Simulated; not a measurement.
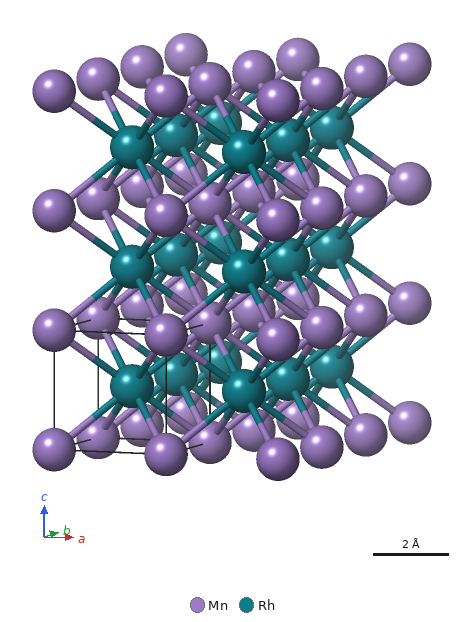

Figure 1. The structure (ball-and-stick view of the cell of the calculation, repeated 2 × 3 × 3, seen slightly off an axis). Near neighbours in the crystal (not all of them lie inside the picture): Mn has 8 Rh at 2.79 Å; Rh has 8 Mn at 2.79 Å.

# Single-point calculation of MnRh

System: MnRh (2 atoms in the cell).
Method: DFT PBE, scalar-relativistic, plane waves, PAW, spin-polarised.

The structure derives from an entry of the Crystallography Open Database. It belongs to a series of runs on one base structure; here: as before, with the keys of group solver set back to the reference's. Figures and captions count atoms from 1; the log counts them from 0 in places.

### What the program printed
```
Warning: basis.ecutwfc = 217.691089967904 eV is below the records' recommended 420 eV, and the density's cutoff is lower with it unless basis.ecutrho_ratio is high enough to keep the records' density cutoff: compare with a run at a higher cutoff
Engine: dft, x86_64-unknown-linux-gnu
Pseudopotentials: kind: paw
Pseudopotential: Mn, paw, valence charge 15, recommended cutoff 420 eV (normal), Mn.paw
Pseudopotential: Rh, paw, valence charge 17, recommended cutoff 420 eV (normal), Rh.paw
Functional definition: PBE
  parameter kappa = 0.804
  parameter beta = 0.06672455060314922
  exchange = pbe_x(kappa = kappa, mu = beta*pi^2/3)
  correlation = pbe_c(beta = beta)
Crystal: 2 atoms, lattice volume = 33.283 Å³
Basis set: ecut = 217.691089967904 eV, 251 PW (Γ), exchange–correlation on 32×32×32 points (8 copies of the dense FFT grid, shifted against one another)
Bands: 23, of which v1, the nominal top of the filled ones, is band 16 counted from 1 (15 counted from 0)
Symmetry: 48 space group operations
Space group: Pm-3m (ITA 221), of the structure as read, at distance tolerance 3.2e-5 Å
Magnetic group: BNS 221.92 (UNI 1594), of the structure as read, at distance tolerance 3.2e-5 Å
k-points: 20 of 216
Non-local potential: Mn, projectors of the file, l = 0: 3, l = 1: 2, l = 2: 3, l = 3: 1
Non-local potential: Rh, projectors of the file, l = 0: 3, l = 1: 2, l = 2: 2, l = 3: 1
PAW form: soft (Blöchl's): semilocal exchange-correlation on the pseudo side does not see the compensation charge
PAW one-centre angular grid: Mn, 590 points (default); XC on 64 Gauss nodes
PAW one-centre angular grid: Rh, 590 points (default); XC on 64 Gauss nodes
Initial density: superposition of atomic densities (chi_scale 0.1, normalization cell)
Starting moments: Σ|m| = 4.49 μB on 2 of 2 sites
Initial wavefunctions: pseudopotential atomic-orbital guess
Functional: x = pbe(κ = 0.804, μ = 0.2195149727645171), c = pbe(β = 0.06672455060314922)
SCF iter   1: F=—  HF=-10293.505576 eV  |F-HF|=—  |Δ(HF+E_count)|=         —  Δρ=1.02e-1 (↑1.02e-1 ↓9.88e-2)  dr2=1.62e1  dr2_m=2.63e-1  M=4.036 μB ∫|m|=4.038 μB  β_m=0.30  ethr=3.10e-3  ⟨swp⟩=4.0  Hψ=3331  notcnv=0
preconditioner: auto → none  [metal: Δε(μ)=0.095 eV  Ē_g=7.458 eV  σ=0.100 eV  W_gap=0.41  n_scr=6 (ndim 8)  ℏωp=25.7 eV  f_vac=0.000  D(μ)=2.02/eV (n_scr^D=18)  sad-step TF]
SCF iter   2: F=—  HF=-10291.824967 eV  |F-HF|=—  |Δ(HF+E_count)|=    1.68e0  Δρ=4.20e-2 (↑4.20e-2 ↓3.89e-2)  dr2=9.37e-1  dr2_m=1.28e-1  M=4.317 μB ∫|m|=4.328 μB  β_m=0.30  ethr=3.10e-3  ⟨swp⟩=2.0  Hψ=1974  notcnv=0  defer=46
SCF iter   3: F=—  HF=-10291.702484 eV  |F-HF|=—  |Δ(HF+E_count)|=   1.22e-1  Δρ=4.12e-2 (↑4.12e-2 ↓2.21e-2)  dr2=1.10e0  dr2_m=9.66e-2  M=4.485 μB ∫|m|=4.496 μB  β_m=1.00  ethr=2.93e-3  ⟨swp⟩=2.2  Hψ=1749  notcnv=0  defer=52
SCF iter   4: F=—  HF=-10291.692760 eV  |F-HF|=—  |Δ(HF+E_count)|=   9.72e-3  Δρ=2.03e-2 (↑2.03e-2 ↓1.13e-2)  dr2=7.18e-2  dr2_m=4.96e-2  M=4.623 μB ∫|m|=4.644 μB  β_m=0.30  ethr=2.93e-3  ⟨swp⟩=1.8  Hψ=1201  notcnv=0  defer=55
SCF iter   5: F=—  HF=-10291.725430 eV  |F-HF|=—  |Δ(HF+E_count)|=   3.27e-2  Δρ=9.51e-3 (↑9.51e-3 ↓8.99e-3)  dr2=9.18e-3  dr2_m=2.46e-2  M=4.609 μB ∫|m|=4.632 μB  β_m=0.30  ethr=2.24e-4  ⟨swp⟩=2.0  Hψ=1725  notcnv=0  defer=55
SCF iter   6: F=—  HF=-10291.742693 eV  |F-HF|=—  |Δ(HF+E_count)|=   1.73e-2  Δρ=8.79e-3 (↑8.79e-3 ↓8.70e-3)  dr2=9.00e-4  dr2_m=2.30e-2  M=4.646 μB ∫|m|=4.668 μB  β_m=0.30  ethr=2.87e-5  ⟨swp⟩=2.2  Hψ=1242  notcnv=0  defer=55
SCF iter   7: F=—  HF=-10291.753732 eV  |F-HF|=—  |Δ(HF+E_count)|=   1.10e-2  Δρ=6.86e-3 (↑6.56e-3 ↓6.86e-3)  dr2=1.54e-4  dr2_m=1.37e-2  M=4.653 μB ∫|m|=4.676 μB  β_m=0.30  ethr=2.81e-6  ⟨swp⟩=2.0  Hψ=1495  notcnv=0  defer=55
SCF iter   8: F=—  HF=-10291.759506 eV  |F-HF|=—  |Δ(HF+E_count)|=   5.77e-3  Δρ=5.87e-3 (↑5.40e-3 ↓5.87e-3)  dr2=3.52e-4  dr2_m=9.65e-3  M=4.665 μB ∫|m|=4.688 μB  β_m=0.30  ethr=4.82e-7  ⟨swp⟩=2.0  Hψ=1352  notcnv=0  defer=52
Mixer restart at iter 8: flushing history
spin-set hold released at iteration 8 (site moments contracting): the magnetisation degrees of freedom join the quasi-Newton model from the next iteration; the mixer history was flushed
SCF iter   9: F=—  HF=-10291.762779 eV  |F-HF|=—  |Δ(HF+E_count)|=   3.27e-3  Δρ=4.74e-3 (↑4.74e-3 ↓3.92e-3)  dr2=3.35e-4  dr2_m=5.69e-3  M=4.669 μB ∫|m|=4.693 μB  β_m=0.65  ethr=4.82e-7  ⟨swp⟩=2.0  Hψ=1331  notcnv=0  defer=52
SCF iter  10: F=—  HF=-10291.786765 eV  |F-HF|=—  |Δ(HF+E_count)|=   2.40e-2  Δρ=1.28e-2 (↑6.96e-3 ↓1.28e-2)  dr2=1.88e-1  dr2_m=2.96e-3  M=4.695 μB ∫|m|=4.717 μB  β_m=0.29  ethr=4.82e-7  ⟨swp⟩=2.8  Hψ=1822  notcnv=0  defer=52  recentre
SCF iter  11: F=—  HF=-10291.766697 eV  |F-HF|=—  |Δ(HF+E_count)|=   2.01e-2  Δρ=1.64e-3 (↑1.59e-3 ↓1.64e-3)  dr2=2.56e-5  dr2_m=7.94e-4  M=4.685 μB ∫|m|=4.710 μB  β_m=0.70  ethr=4.82e-7  ⟨swp⟩=2.5  Hψ=1925  notcnv=0  defer=49
SCF iter  12: F=—  HF=-10291.767042 eV  |F-HF|=—  |Δ(HF+E_count)|=   3.46e-4  Δρ=1.60e-4 (↑1.60e-4 ↓9.63e-5)  dr2=3.00e-6  dr2_m=4.79e-6  M=4.691 μB ∫|m|=4.716 μB  β_m=0.81  ethr=8.00e-8  ⟨swp⟩=2.0  Hψ=1617  notcnv=0  defer=49
SCF iter  13: F=—  HF=-10291.767270 eV  |F-HF|=—  |Δ(HF+E_count)|=   2.28e-4  Δρ=1.40e-4 (↑1.02e-4 ↓1.40e-4)  dr2=1.16e-5  dr2_m=2.43e-6  M=4.691 μB ∫|m|=4.716 μB  β_m=0.69  ethr=9.37e-9  ⟨swp⟩=2.0  Hψ=1518  notcnv=0  defer=49
SCF iter  14: F=—  HF=-10291.767269 eV  |F-HF|=—  |Δ(HF+E_count)|=   1.59e-6  Δρ=5.42e-5 (↑5.42e-5 ↓3.99e-5)  dr2=1.26e-6  dr2_m=3.38e-7  M=4.691 μB ∫|m|=4.716 μB  β_m=0.69  ethr=9.37e-9  ⟨swp⟩=2.0  Hψ=1456  notcnv=0  defer=49
SCF iter  15: F=-10291.767269 eV  HF=-10291.767269 eV  |F-HF|=8.15e-9  |Δ(HF+E_count)|=   1.08e-7  Δρ=1.20e-5 (↑1.20e-5 ↓1.14e-5)  dr2=2.28e-8  dr2_m=3.77e-8  M=4.691 μB ∫|m|=4.716 μB  ethr=3.13e-10  ⟨swp⟩=4.8  Hψ=3385  notcnv=0
SCF 1 converged in 15 iterations: F = -10291.767269 eV  dr2 = 2.28e-8
  greatest PAW one-centre occupation: 1.031 electrons in one spin orbital (limit 2), on the Rh atom at site 1 (counted from 0), in its partial waves of l = 1
```

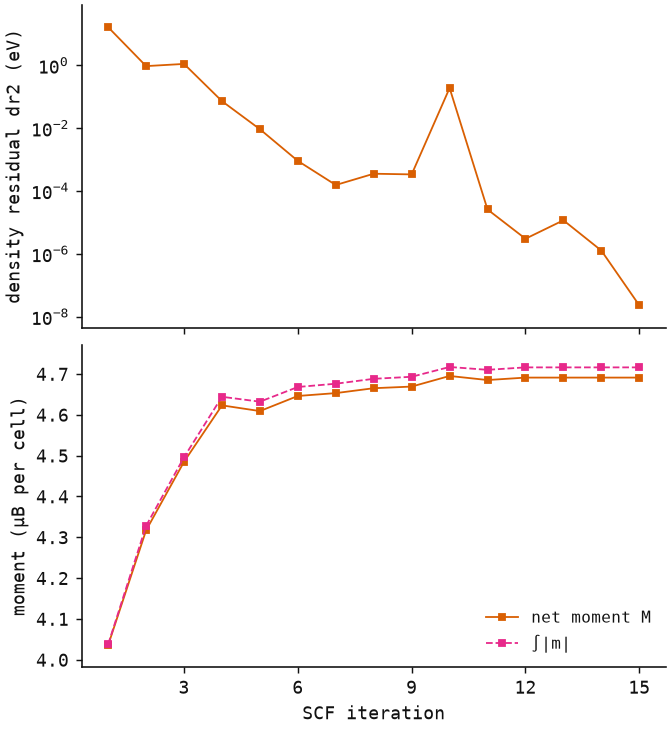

Figure 2. Convergence of the self-consistent field: density residual dr2 and magnetic moment against the SCF iteration. The residual falls unevenly and jumps up by a factor of two or more 3 times on the way down. The net moment goes from 4.0 to 4.7 μB per cell.

```
SCF converged after 15 iterations
Magnetization: 4.6910 μB (18.3455 up, 13.6545 down)
Absolute magnetization: 4.7156 μB (∫|ρ↑−ρ↓|, with the PAW one-centre terms)
Spin contamination: 0.0900 ħ² per cell (⟨S²⟩ above its minimum at these occupations)
Per-site moments (μB) at R_I (Å): [(4.0046262183638515, 1.1491054958997517), (0.5664706702623609, 1.1491054958997517)]
Free energy (F): -10291.767269 eV
Harris-Foulkes:  -10291.767269 eV  (|F-HF|=8.15e-9)
Internal energy: -10291.761622 eV  (E = F + TS)
E sigma→0 (E₀):  -10291.764445 eV
Entropy (-TS):   -0.005647 eV (-2.823 meV/atom)
Fermi energy:    14.896623 eV
--- Per-component energies (eV) ---
  E_band       = -447.565250
  E_kinetic    = 900.620217
  E_local      = -3824.028028  (includes V_loc(G=0)·N_el)
  E_nonlocal   = 589.803143
  E_hartree    = 1455.079719
  E_xc         = -336.582784
  E_vxc        = -425.051674  (∫ρ·V_xc dr)
  E_paw        = -4896.965252  (= ΣΔE_a)
  E_vpaw       = -599.075267  (= ΣTr[D̂ρ^β])
  E_aug_tail   = 0.001934  (compensation charges beyond the density's cutoff)
  E_ewald      = -4179.690571
  E_smearing   = -0.005647  (= −TS)
  E_closure    = -0.000000  (closes the sum)
  Σ components = -10291.767269   (vs F -10291.767269, Δ=0.00e0)
--- Forces (eV/Å), atoms counted from 1 ---
  atom   1  Mn    -0.00000000    -0.00000000     0.00000000
  atom   2  Rh     0.00000000    -0.00000000     0.00000000
  max |Σ_I F_I| component: 3.62e-29 eV/Å
--- Stress (GPa, compression-positive) ---
      -11.182693       0.000000       0.000000
       -0.000000     -11.182693       0.000000
        0.000000       0.000000     -11.182693
  P = ⅓ Tr σ = -11.1827 GPa (-111.827 kbar)
--- Band table (eV; the first three rows and the last of 40) ---
  k-point 0 ↑: bands = ["-67.2627", "-64.4564", "-35.7729", "-35.7729", "-35.7729", "-31.9087", "-31.9087", "-31.9087", "7.9181", "10.6236", "10.6236", "12.0596", "12.0596", "12.0596", "13.5896", "13.5896", "14.7757", "14.7757", "14.7757", "22.7563", "22.7563", "22.7563", "28.6823"]
  k-point 1 ↑: bands = ["-67.2437", "-64.4336", "-35.7487", "-35.7487", "-35.7063", "-31.8727", "-31.8727", "-31.8088", "8.3825", "10.8206", "10.8376", "12.2146", "12.3318", "12.3318", "13.4216", "13.8365", "14.4333", "14.4333", "14.6665", "20.5329", "23.6488", "23.6488", "28.4530"]
  k-point 2 ↑: bands = ["-67.2277", "-64.4158", "-35.7027", "-35.7027", "-35.6827", "-31.8085", "-31.8085", "-31.7937", "9.6515", "11.2043", "11.3985", "12.5882", "12.6781", "12.6781", "13.0366", "13.8603", "13.8603", "14.0301", "14.3975", "17.2108", "25.9340", "25.9340", "27.9907"]
  k-point 19 ↓: bands = ["-64.0313", "-63.0236", "-31.6592", "-31.6592", "-31.6592", "-31.5717", "-31.5717", "-31.5717", "11.8832", "11.8832", "11.8832", "14.5832", "14.5832", "14.5832", "14.9235", "14.9235", "17.0194", "17.0194", "22.7921", "22.7921", "22.7921", "22.8669", "23.3759"]
--- Löwdin populations: 2 sites ---
  site symbol       q [e]    m [muB]
     0     Mn     14.3567     4.1649
     1     Rh     17.4300     0.5060
  spilling = 0.006666 (of n_electrons = 32.000000)
```

### File populations.tsv
```
# site	symbol	l	j	q_up	q_dn
# orbitals = lowdin
# n_electrons = 32.000000
# spilling = 0.006666
0	Mn	0_3S	-	0.999287	0.999402
0	Mn	0_4S	-	0.440569	0.391863
0	Mn	1_3P	-	2.997400	2.997860
0	Mn	2_3D	-	4.823556	0.706743
1	Rh	0_4S	-	0.996544	0.996248
1	Rh	0_5S	-	0.401342	0.465060
1	Rh	1_4P	-	2.998075	2.996379
1	Rh	2_4D	-	4.572060	4.004307
```

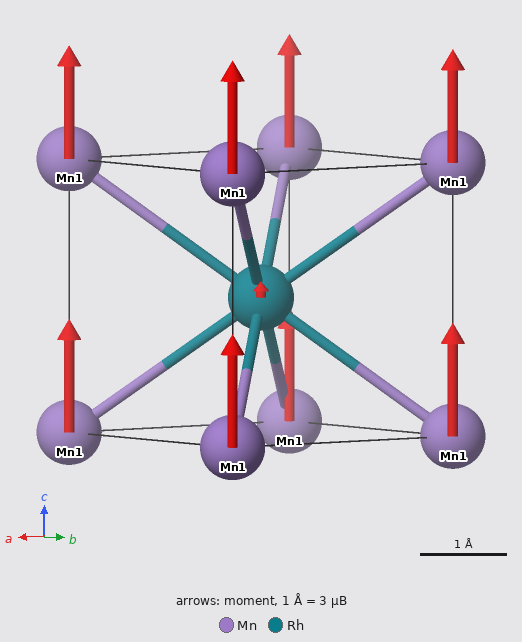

Figure 3. Magnetic moments of the sites as red arrows (ball-and-stick view of the cell of the calculation, seen at an oblique angle; atoms are numbered from 1 in the order of the input); small moments hardly show. The run is collinear, so the axis drawn is arbitrary. Site moments: Mn1 (4.00 μB); Rh2 (0.57 μB). They are counted near the atoms and needn't add up to the moment of the cell.

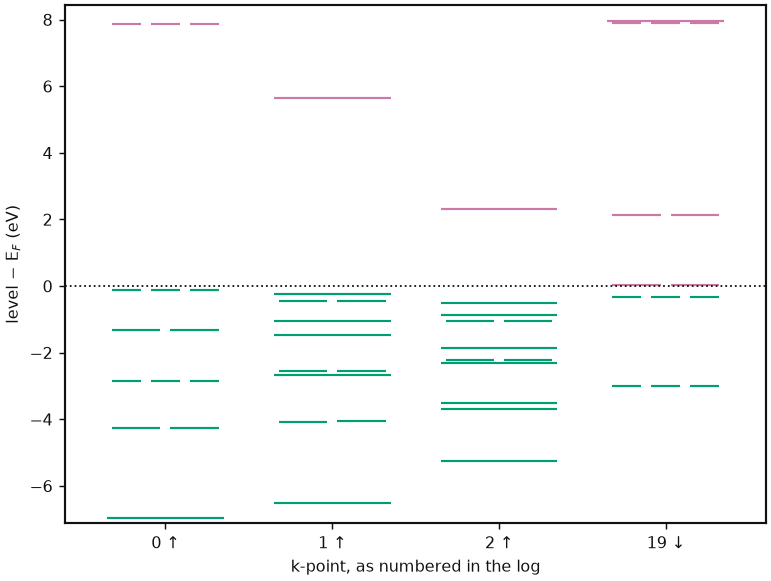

Figure 4. Kohn–Sham levels near the Fermi level (dotted) at the few k-points that the log prints; levels within 0.02 eV of each other stand side by side. The system is metallic on the full mesh.

The run was set up as follows.

### Input file
```yaml
crystal:
  lattice:
    - [3.2166611752, 0.0, 0.0]
    - [0.0, 3.2166611752, 0.0]
    - [0.0, 0.0, 3.2166611752]
  atoms:
    - { symbol: Mn, position: [0.0, 0.0, 0.0], spin: 3.82 }
    - { symbol: Rh, position: [0.5, 0.5, 0.5], spin: 0.67 }
basis:
  ecutwfc: "8 Ha"
kpoints:
  mp_grid: { grid: [6, 6, 6] }
hamiltonian:
  xc: pbe
scf:
  occupations: { method: gaussian, width: 0.1 }
  lower_state_search: "off"
  max_iter: 78
output:
  forces: true
  stress: true
  eigenvalues: true
  populations: true
magnetization:
  spin_polarized: true
```

Launched with:
```bash
dft run input.yaml --threads 1 --pin off --max-ram 1331MiB --backend cpu --events-out ev --progress --plain --runs-dir out
```

### Key numbers

- outcome: converged
- space group (tolerance 0.01 Å): Pm-3m (221)
- electrons treated: 32
- free energy: −10291.7673 eV
- Fermi energy: 14.897 eV
- gap on the k-point mesh: none (metallic)
- net moment of the cell: 4.69 μB
- integrated absolute moment: 4.72 μB
- pressure: −11.18 GPa
- largest force (length of the vector): under 0.001 eV/Å
- hardware: 1 thread of an x86-64 CPU, shared host
- wall time: 3.3 s
- peak memory: 0.29 GiB

### Remarks

Warnings of the run: the cutoff is below the recommended one.
